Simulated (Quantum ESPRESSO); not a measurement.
**How uniaxial strain moves the moments of MnRh**

Aim: follow moments and order energies of MnRh with uniaxial strain.

Program: Quantum ESPRESSO 7.5. Level of theory: PBE; plane waves with GBRV 1.5 PBE potentials, no spin-orbit coupling. Results are calculated unless marked as measured.

### 1. The structure

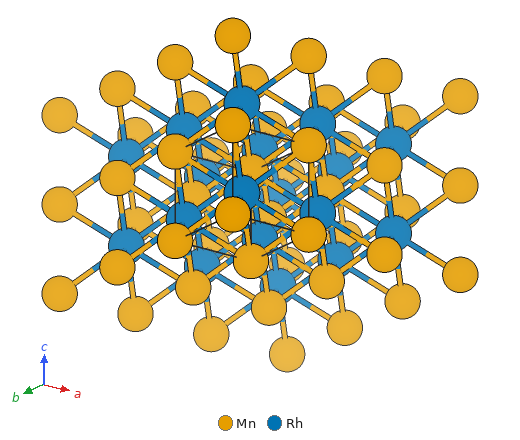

The cell as given, from a free direction (manganese orange, rhodium blue). 3×3×2 cells are drawn. Some periodic images of atoms are drawn too.

The cell comes from the Crystallography Open Database.

### 2. Factor along z 0.94, ferro +

Lengths along Cartesian z scale by the factor. Atoms keep their fractional places. Seeded atoms are those given a starting moment.

Input file pw.in:

```
&CONTROL
  calculation = 'scf'
  prefix = 'pwscf'
  outdir = './tmp'
  pseudo_dir = './pseudo'
  disk_io = 'nowf'
  tprnfor = .true.
  tstress = .true.
/
&SYSTEM
  ibrav = 0
  nat = 2
  ntyp = 2
  ecutwfc = 40
  ecutrho = 280
  nbnd = 24
  occupations = 'smearing'
  smearing = 'fd'
  degauss = 0.00734986
  nspin = 2
  starting_magnetization(1) = 0.2333
  starting_magnetization(2) = 0
/
&ELECTRONS
  conv_thr = 4d-09
  electron_maxstep = 150
  mixing_beta = 0.3
/
ATOMIC_SPECIES
Mn     54.9380 mn_pbe_v1.5.uspp.F.UPF
Rh    102.9055 rh_pbe_v1.4.uspp.F.UPF
CELL_PARAMETERS angstrom
   3.0440000000    0.0000000000    0.0000000000
   0.0000000000    3.0440000000    0.0000000000
   0.0000000000    0.0000000000    2.8613600000
ATOMIC_POSITIONS crystal
Mn      0.0000000000    0.0000000000    0.0000000000
Rh      0.5000000000    0.5000000000    0.5000000000
K_POINTS automatic
10 10 10 0 0 0
```

Run with:

```console
OMP_NUM_THREADS=1 mpirun -n 2 pw.x -nk 2 -in pw.in > pw.out
```

Log:

```text
Program PWSCF v.7.5 starts

     Message from routine setup:
     using ibrav=0 with symmetry is DISCOURAGED, use correct ibrav instead

     K-points division:     npool     =       2
     Subspace diagonalization in iterative solution of the eigenvalue problem:

     bravais-lattice index     =            0
     lattice parameter (alat)  =       5.7523  a.u.
     unit-cell volume          =     178.9198 (a.u.)^3
     number of atoms/cell      =            2
     number of atomic types    =            2
     number of electrons       =        30.00
     number of Kohn-Sham states=           24
     kinetic-energy cutoff     =      40.0000  Ry
     charge density cutoff     =     280.0000  Ry
     scf convergence threshold =      4.0E-09
     mixing beta               =       0.3000
     number of iterations used =            8  plain     mixing
     Exchange-correlation=  SLA  PW   PBX  PBC
                           (   1   4   3   4   0   0   0)

     celldm(1)=   5.752326  celldm(2)=   0.000000  celldm(3)=   0.000000
     celldm(4)=   0.000000  celldm(5)=   0.000000  celldm(6)=   0.000000

     crystal axes: (cart. coord. in units of alat)
               a(1) = (   1.000000   0.000000   0.000000 )
               a(2) = (   0.000000   1.000000   0.000000 )
               a(3) = (   0.000000   0.000000   0.940000 )

     reciprocal axes: (cart. coord. in units 2 pi/alat)
               b(1) = (  1.000000  0.000000  0.000000 )
               b(2) = (  0.000000  1.000000  0.000000 )
               b(3) = (  0.000000  0.000000  1.063830 )

     PseudoPot. # 1 for Mn read from file:
     mn_pbe_v1.5.uspp.F.UPF
     Pseudo is Ultrasoft + core correction, Zval = 15.0

     PseudoPot. # 2 for Rh read from file:
     rh_pbe_v1.4.uspp.F.UPF
     Pseudo is Ultrasoft + core correction, Zval = 15.0

     atomic species   valence    mass     pseudopotential
     Mn               15.00    54.93800     Mn( 1.00)
     Rh               15.00   102.90550     Rh( 1.00)

     Starting magnetic structure
     atomic species   magnetization
     Mn              0.233
     Rh              0.000

     16 Sym. Ops., with inversion, found

   Cartesian axes

     site n.     atom                  positions (alat units)
         1        Mn     tau(   1) = (   0.0000000   0.0000000   0.0000000  )
         2        Rh     tau(   2) = (   0.5000000   0.5000000   0.4700000  )

     number of k points=   126  Fermi-Dirac smearing, width (Ry)=  0.0073

     Number of k-points >= 100: set verbosity='high' to print them.

     Dense  grid:    14097 G-vectors     FFT dimensions: (  32,  32,  30)

     Smooth grid:     6089 G-vectors     FFT dimensions: (  24,  24,  24)

     Check: negative core charge=   -0.000034
     Generating pointlists ...
     new r_m :   0.3502 (alat units)  2.0147 (a.u.) for type    1
     new r_m :   0.3502 (alat units)  2.0147 (a.u.) for type    2

     Initial potential from superposition of free atoms

     starting charge      28.9998, renormalised to      30.0000

     negative rho (up, down):  2.967E-02 2.979E-02
     Starting wfcs are   25 randomized atomic wfcs

     Self-consistent Calculation

     iteration #  1     ecut=    40.00 Ry     beta= 0.30
     Davidson diagonalization with overlap
     ethr =  1.00E-02,  avg # of iterations =  4.1

     negative rho (up, down):  2.982E-02 3.030E-02

     total energy              =    -382.06052090 Ry
     estimated scf accuracy    <       1.89778029 Ry

     total magnetization       =     3.07 Bohr mag/cell
     absolute magnetization    =     3.08 Bohr mag/cell

     iteration #  2     ecut=    40.00 Ry     beta= 0.30
     Davidson diagonalization with overlap
     ethr =  6.33E-03,  avg # of iterations =  2.0

     negative rho (up, down):  3.031E-02 3.090E-02

     total energy              =    -381.90580256 Ry
     estimated scf accuracy    <       3.96971662 Ry

     total magnetization       =     2.38 Bohr mag/cell
     absolute magnetization    =     2.41 Bohr mag/cell

     [... further iterations left out ...]

     iteration # 13     ecut=    40.00 Ry     beta= 0.30
     Davidson diagonalization with overlap
     ethr =  1.67E-10,  avg # of iterations =  2.0

     negative rho (up, down):  2.912E-02 3.202E-02

     total energy              =    -382.43257711 Ry
     estimated scf accuracy    <       0.00000001 Ry

     total magnetization       =     4.05 Bohr mag/cell
     absolute magnetization    =     4.11 Bohr mag/cell

     iteration # 14     ecut=    40.00 Ry     beta= 0.30
     Davidson diagonalization with overlap
     ethr =  3.94E-11,  avg # of iterations =  1.6

     negative rho (up, down):  2.912E-02 3.202E-02

     Magnetic moment per site  (integrated on atomic sphere of radius R)
     atom   1 (R=0.350)  charge= 13.4538  magn=  3.3887
     atom   2 (R=0.350)  charge= 12.9532  magn=  0.5580

     End of self-consistent calculation

     Number of k-points >= 100: set verbosity='high' to print the bands.

     the Fermi energy is    19.3184 ev

!    total energy              =    -382.43257712 Ry
     estimated scf accuracy    <          1.3E-09 Ry
     smearing contrib. (-TS)   =      -0.00372307 Ry
     internal energy E=F+TS    =    -382.42885405 Ry

     The total energy is F=E-TS. E is the sum of the following terms:
     one-electron contribution =    -113.75568512 Ry
     hartree contribution      =      78.62736246 Ry
     xc contribution           =     -56.70068809 Ry
     ewald contribution        =    -290.59984330 Ry

     total magnetization       =     4.05 Bohr mag/cell
     absolute magnetization    =     4.11 Bohr mag/cell

     convergence has been achieved in  14 iterations

     negative rho (up, down):  2.912E-02 3.202E-02

     Forces acting on atoms (cartesian axes, Ry/au):

     atom    1 type  1   force =     0.00000000    0.00000000    0.00000000
     atom    2 type  2   force =     0.00000000    0.00000000    0.00000000

     Total force =     0.000000     Total SCF correction =     0.000000

     Computing stress (Cartesian axis) and pressure

     negative rho (up, down):  2.912E-02 3.202E-02
          total   stress  (Ry/bohr**3)                   (kbar)     P=      101.36
   0.00047820   0.00000000   0.00000000           70.35        0.00        0.00
   0.00000000   0.00047820   0.00000000            0.00       70.35        0.00
   0.00000000   0.00000000   0.00111080            0.00        0.00      163.40

=------------------------------------------------------------------------------=
   JOB DONE.
=------------------------------------------------------------------------------=
```

Wall time 16 s (2 MPI ranks of AMD EPYC 9R45, shared host); peak memory 0.27 GiB.

Spin moment in the atom's sphere by atom:

```tsv
atom	spin moment in the atom's sphere (μB)
Mn1	3.39
Rh2	0.56
```

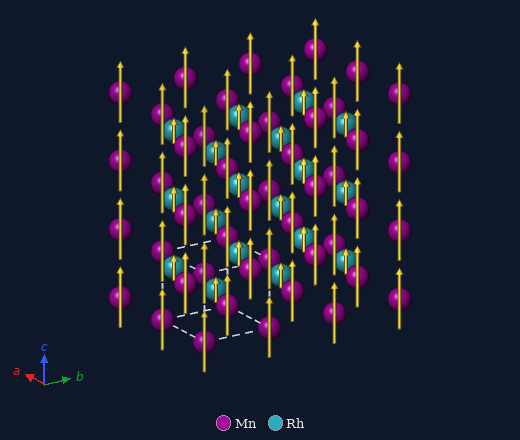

Spin moment in the atom's sphere as arrows, the longest 3.39 μB. Up and down stand for the sign. Arrows give size and sign along the axis of quantisation, drawn up and down the page. Each arrow also spans its atom, so small moments look longer than they are. 2×3×3 cells are drawn. Some periodic images of atoms are drawn too.

Read from the output:

| Property | Result |
| --- | --- |
| smearing term TS | 0.05065 eV |
| pressure | 10.14 GPa |
| magnetization | 4.054 μB |
| absolute magnetization | 4.112 μB |
| final state | ferromagnetic |

### 3. Factor along z 0.94, antiferro q=(1/2,1/2,1/2) +-

The wavevector q is in fractions of the reciprocal vectors of the crystal's primitive cell, as the cells of these inputs are built from it; moments change sign between cells as cos(2π q·R).

Input file pw.in:

```
&CONTROL
  calculation = 'scf'
  prefix = 'pwscf'
  outdir = './tmp'
  pseudo_dir = './pseudo'
  disk_io = 'nowf'
  tprnfor = .true.
  tstress = .true.
/
&SYSTEM
  ibrav = 0
  nat = 4
  ntyp = 3
  ecutwfc = 40
  ecutrho = 280
  nbnd = 39
  occupations = 'smearing'
  smearing = 'fd'
  degauss = 0.00734986
  nspin = 2
  starting_magnetization(1) = 0.2333
  starting_magnetization(2) = -0.2333
  starting_magnetization(3) = 0
/
&ELECTRONS
  conv_thr = 8d-09
  electron_maxstep = 150
  mixing_beta = 0.3
/
ATOMIC_SPECIES
Mn1    54.9380 mn_pbe_v1.5.uspp.F.UPF
Mn2    54.9380 mn_pbe_v1.5.uspp.F.UPF
Rh    102.9055 rh_pbe_v1.4.uspp.F.UPF
CELL_PARAMETERS angstrom
   6.0880000000    0.0000000000    0.0000000000
   3.0440000000    3.0440000000    0.0000000000
   3.0440000000    0.0000000000    2.8613600000
ATOMIC_POSITIONS crystal
Mn1     0.0000000000    0.0000000000    0.0000000000
Mn2     0.5000000000    0.0000000000    0.0000000000
Rh      0.7500000000    0.5000000000    0.5000000000
Rh      0.2500000000    0.5000000000    0.5000000000
K_POINTS automatic
5 10 10 0 0 0
```

Log:

```text
     [... lines left out ...]
Program PWSCF v.7.5 starts
     [... lines left out ...]
     number of atoms/cell      =            4
     [... lines left out ...]
     number of electrons       =        60.00
     number of Kohn-Sham states=           39
     kinetic-energy cutoff     =      40.0000  Ry
     charge density cutoff     =     280.0000  Ry
     scf convergence threshold =      8.0E-09
     [... lines left out ...]
     16 Sym. Ops., with inversion, found
     [... lines left out ...]
     number of k points=    63  Fermi-Dirac smearing, width (Ry)=  0.0073
     [... lines left out ...]
     iteration # 15     ecut=    40.00 Ry     beta= 0.30
     [... lines left out ...]
     Magnetic moment per site  (integrated on atomic sphere of radius R)
     atom   1 (R=0.175)  charge= 13.4581  magn=  3.3520
     atom   2 (R=0.175)  charge= 13.4580  magn= -3.3519
     atom   3 (R=0.175)  charge= 12.9646  magn=  0.0000
     atom   4 (R=0.175)  charge= 12.9646  magn=  0.0000
     [... lines left out ...]
     the Fermi energy is    19.2170 ev
!    total energy              =    -764.86020702 Ry
     estimated scf accuracy    <          4.0E-09 Ry
     smearing contrib. (-TS)   =      -0.01140833 Ry
     [... lines left out ...]
     total magnetization       =     0.00 Bohr mag/cell
     absolute magnetization    =     7.15 Bohr mag/cell
     convergence has been achieved in  15 iterations
     [... lines left out ...]
     Total force =     0.000000     Total SCF correction =     0.000000
     [... lines left out ...]
          total   stress  (Ry/bohr**3)                   (kbar)     P=       88.05
     [... lines left out ...]
```

Wall time 44 s (2 MPI ranks); peak memory 0.38 GiB; 88 s of CPU time.

Spin moment in the atom's sphere by atom:

```tsv
atom	spin moment in the atom's sphere (μB)
Mn1	3.35
Mn2	-3.35
Rh3	0.00
Rh4	0.00
```

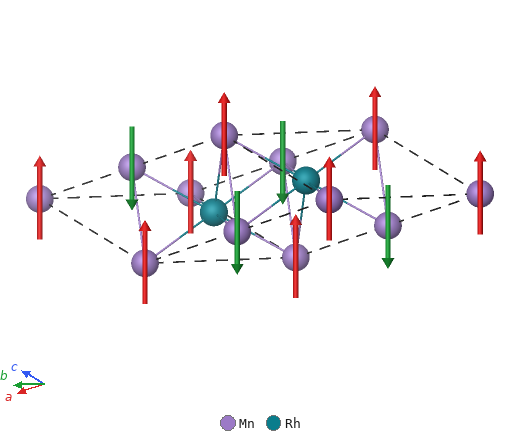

Spin moment in the atom's sphere as arrows, the longest 3.35 μB. Up and down stand for the sign. Arrows give size and sign along the axis of quantisation, drawn up and down the page. The two directions have two colours. Bonds to atoms that aren't drawn are left out. Some periodic images of atoms are drawn too.

This step gave:

| Item | Value |
| --- | --- |
| smearing term TS | 0.1552 eV |
| pressure | 8.805 GPa |
| magnetization | 0 μB |
| absolute magnetization | 7.146 μB |
| final state | antiferromagnetic |

### 4. Factor along z 0.94, no spin polarisation

Input file pw.in:

```
&CONTROL
  calculation = 'scf'
  prefix = 'pwscf'
  outdir = './tmp'
  pseudo_dir = './pseudo'
  disk_io = 'nowf'
  tprnfor = .true.
  tstress = .true.
/
&SYSTEM
  ibrav = 0
  nat = 2
  ntyp = 2
  ecutwfc = 40
  ecutrho = 280
  nbnd = 22
  occupations = 'smearing'
  smearing = 'fd'
  degauss = 0.00734986
/
&ELECTRONS
  conv_thr = 4d-09
  electron_maxstep = 150
  mixing_beta = 0.3
/
ATOMIC_SPECIES
Mn     54.9380 mn_pbe_v1.5.uspp.F.UPF
Rh    102.9055 rh_pbe_v1.4.uspp.F.UPF
CELL_PARAMETERS angstrom
   3.0440000000    0.0000000000    0.0000000000
   0.0000000000    3.0440000000    0.0000000000
   0.0000000000    0.0000000000    2.8613600000
ATOMIC_POSITIONS crystal
Mn      0.0000000000    0.0000000000    0.0000000000
Rh      0.5000000000    0.5000000000    0.5000000000
K_POINTS automatic
10 10 10 0 0 0
```

Log:

```text
     [... lines left out ...]
Program PWSCF v.7.5 starts
     [... lines left out ...]
     number of atoms/cell      =            2
     [... lines left out ...]
     number of electrons       =        30.00
     number of Kohn-Sham states=           22
     kinetic-energy cutoff     =      40.0000  Ry
     charge density cutoff     =     280.0000  Ry
     scf convergence threshold =      4.0E-09
     [... lines left out ...]
     16 Sym. Ops., with inversion, found
     [... lines left out ...]
     number of k points=   126  Fermi-Dirac smearing, width (Ry)=  0.0073
     [... lines left out ...]
     iteration # 13     ecut=    40.00 Ry     beta= 0.30
     [... lines left out ...]
     the Fermi energy is    19.1636 ev
!    total energy              =    -382.36013928 Ry
     estimated scf accuracy    <          1.9E-10 Ry
     smearing contrib. (-TS)   =      -0.01407363 Ry
     [... lines left out ...]
     convergence has been achieved in  13 iterations
     [... lines left out ...]
     Total force =     0.000000     Total SCF correction =     0.000000
     [... lines left out ...]
          total   stress  (Ry/bohr**3)                   (kbar)     P=      -90.48
     [... lines left out ...]
```

Elapsed: 8.4 s, on 2 MPI ranks; peak memory 0.22 GiB.

This step gave:

- smearing term TS: 0.1915 eV
- pressure: -9.048 GPa
- final state: non-magnetic (no spin polarisation)

### 5. Factor along z 1.06, ferro +

Edit pw.in of step 4 so:

```diff
@@ -15,3 +15,3 @@
   ecutrho = 280
-  nbnd = 22
+  nbnd = 24
   occupations = 'smearing'
@@ -19,2 +19,5 @@
   degauss = 0.00734986
+  nspin = 2
+  starting_magnetization(1) = 0.2333
+  starting_magnetization(2) = 0
 /
@@ -31,3 +34,3 @@
    0.0000000000    3.0440000000    0.0000000000
-   0.0000000000    0.0000000000    2.8613600000
+   0.0000000000    0.0000000000    3.2266400000
 ATOMIC_POSITIONS crystal
```

Log:

```text
     [... lines left out ...]
Program PWSCF v.7.5 starts
     [... lines left out ...]
     number of atoms/cell      =            2
     [... lines left out ...]
     number of electrons       =        30.00
     number of Kohn-Sham states=           24
     kinetic-energy cutoff     =      40.0000  Ry
     charge density cutoff     =     280.0000  Ry
     scf convergence threshold =      4.0E-09
     [... lines left out ...]
     16 Sym. Ops., with inversion, found
     [... lines left out ...]
     number of k points=   126  Fermi-Dirac smearing, width (Ry)=  0.0073
     [... lines left out ...]
     iteration # 13     ecut=    40.00 Ry     beta= 0.30
     [... lines left out ...]
     Magnetic moment per site  (integrated on atomic sphere of radius R)
     atom   1 (R=0.365)  charge= 13.5097  magn=  3.6201
     atom   2 (R=0.365)  charge= 13.1556  magn=  0.4550
     [... lines left out ...]
     the Fermi energy is    16.5017 ev
!    total energy              =    -382.43205548 Ry
     estimated scf accuracy    <          6.8E-10 Ry
     smearing contrib. (-TS)   =      -0.00438983 Ry
     [... lines left out ...]
     total magnetization       =     4.16 Bohr mag/cell
     absolute magnetization    =     4.24 Bohr mag/cell
     convergence has been achieved in  13 iterations
     [... lines left out ...]
     Total force =     0.000000     Total SCF correction =     0.000000
     [... lines left out ...]
          total   stress  (Ry/bohr**3)                   (kbar)     P=     -109.27
     [... lines left out ...]
```

It took 17 s on 2 MPI ranks; peak memory 0.33 GiB.

Read from the output:

```yaml
smearing_term_ts: 0.05973 eV
pressure: -10.93 GPa
magnetization: 4.159 μB
absolute_magnetization: 4.24 μB
final_state: ferromagnetic
largest_moment: 3.620 μB
```

(Part 1 of 2 ends here.)

[Logs and program files are shortened in this print: banners, set-up blocks, solver, clock and traceback lines can be left out without a mark of their own.]

[Logs are printed without paths, hosts, clocks, repeated set-up lines and the standing remarks that a program may print on its own settings, such as how far it seeks lower states.]

[Hosts, paths, dates, database ids (printed as entryN), source tags and the programs' standing remarks are cut or masked in the printed files.]

[Where a cell is said to come from a database of computed structures, the database is the Materials Project.]
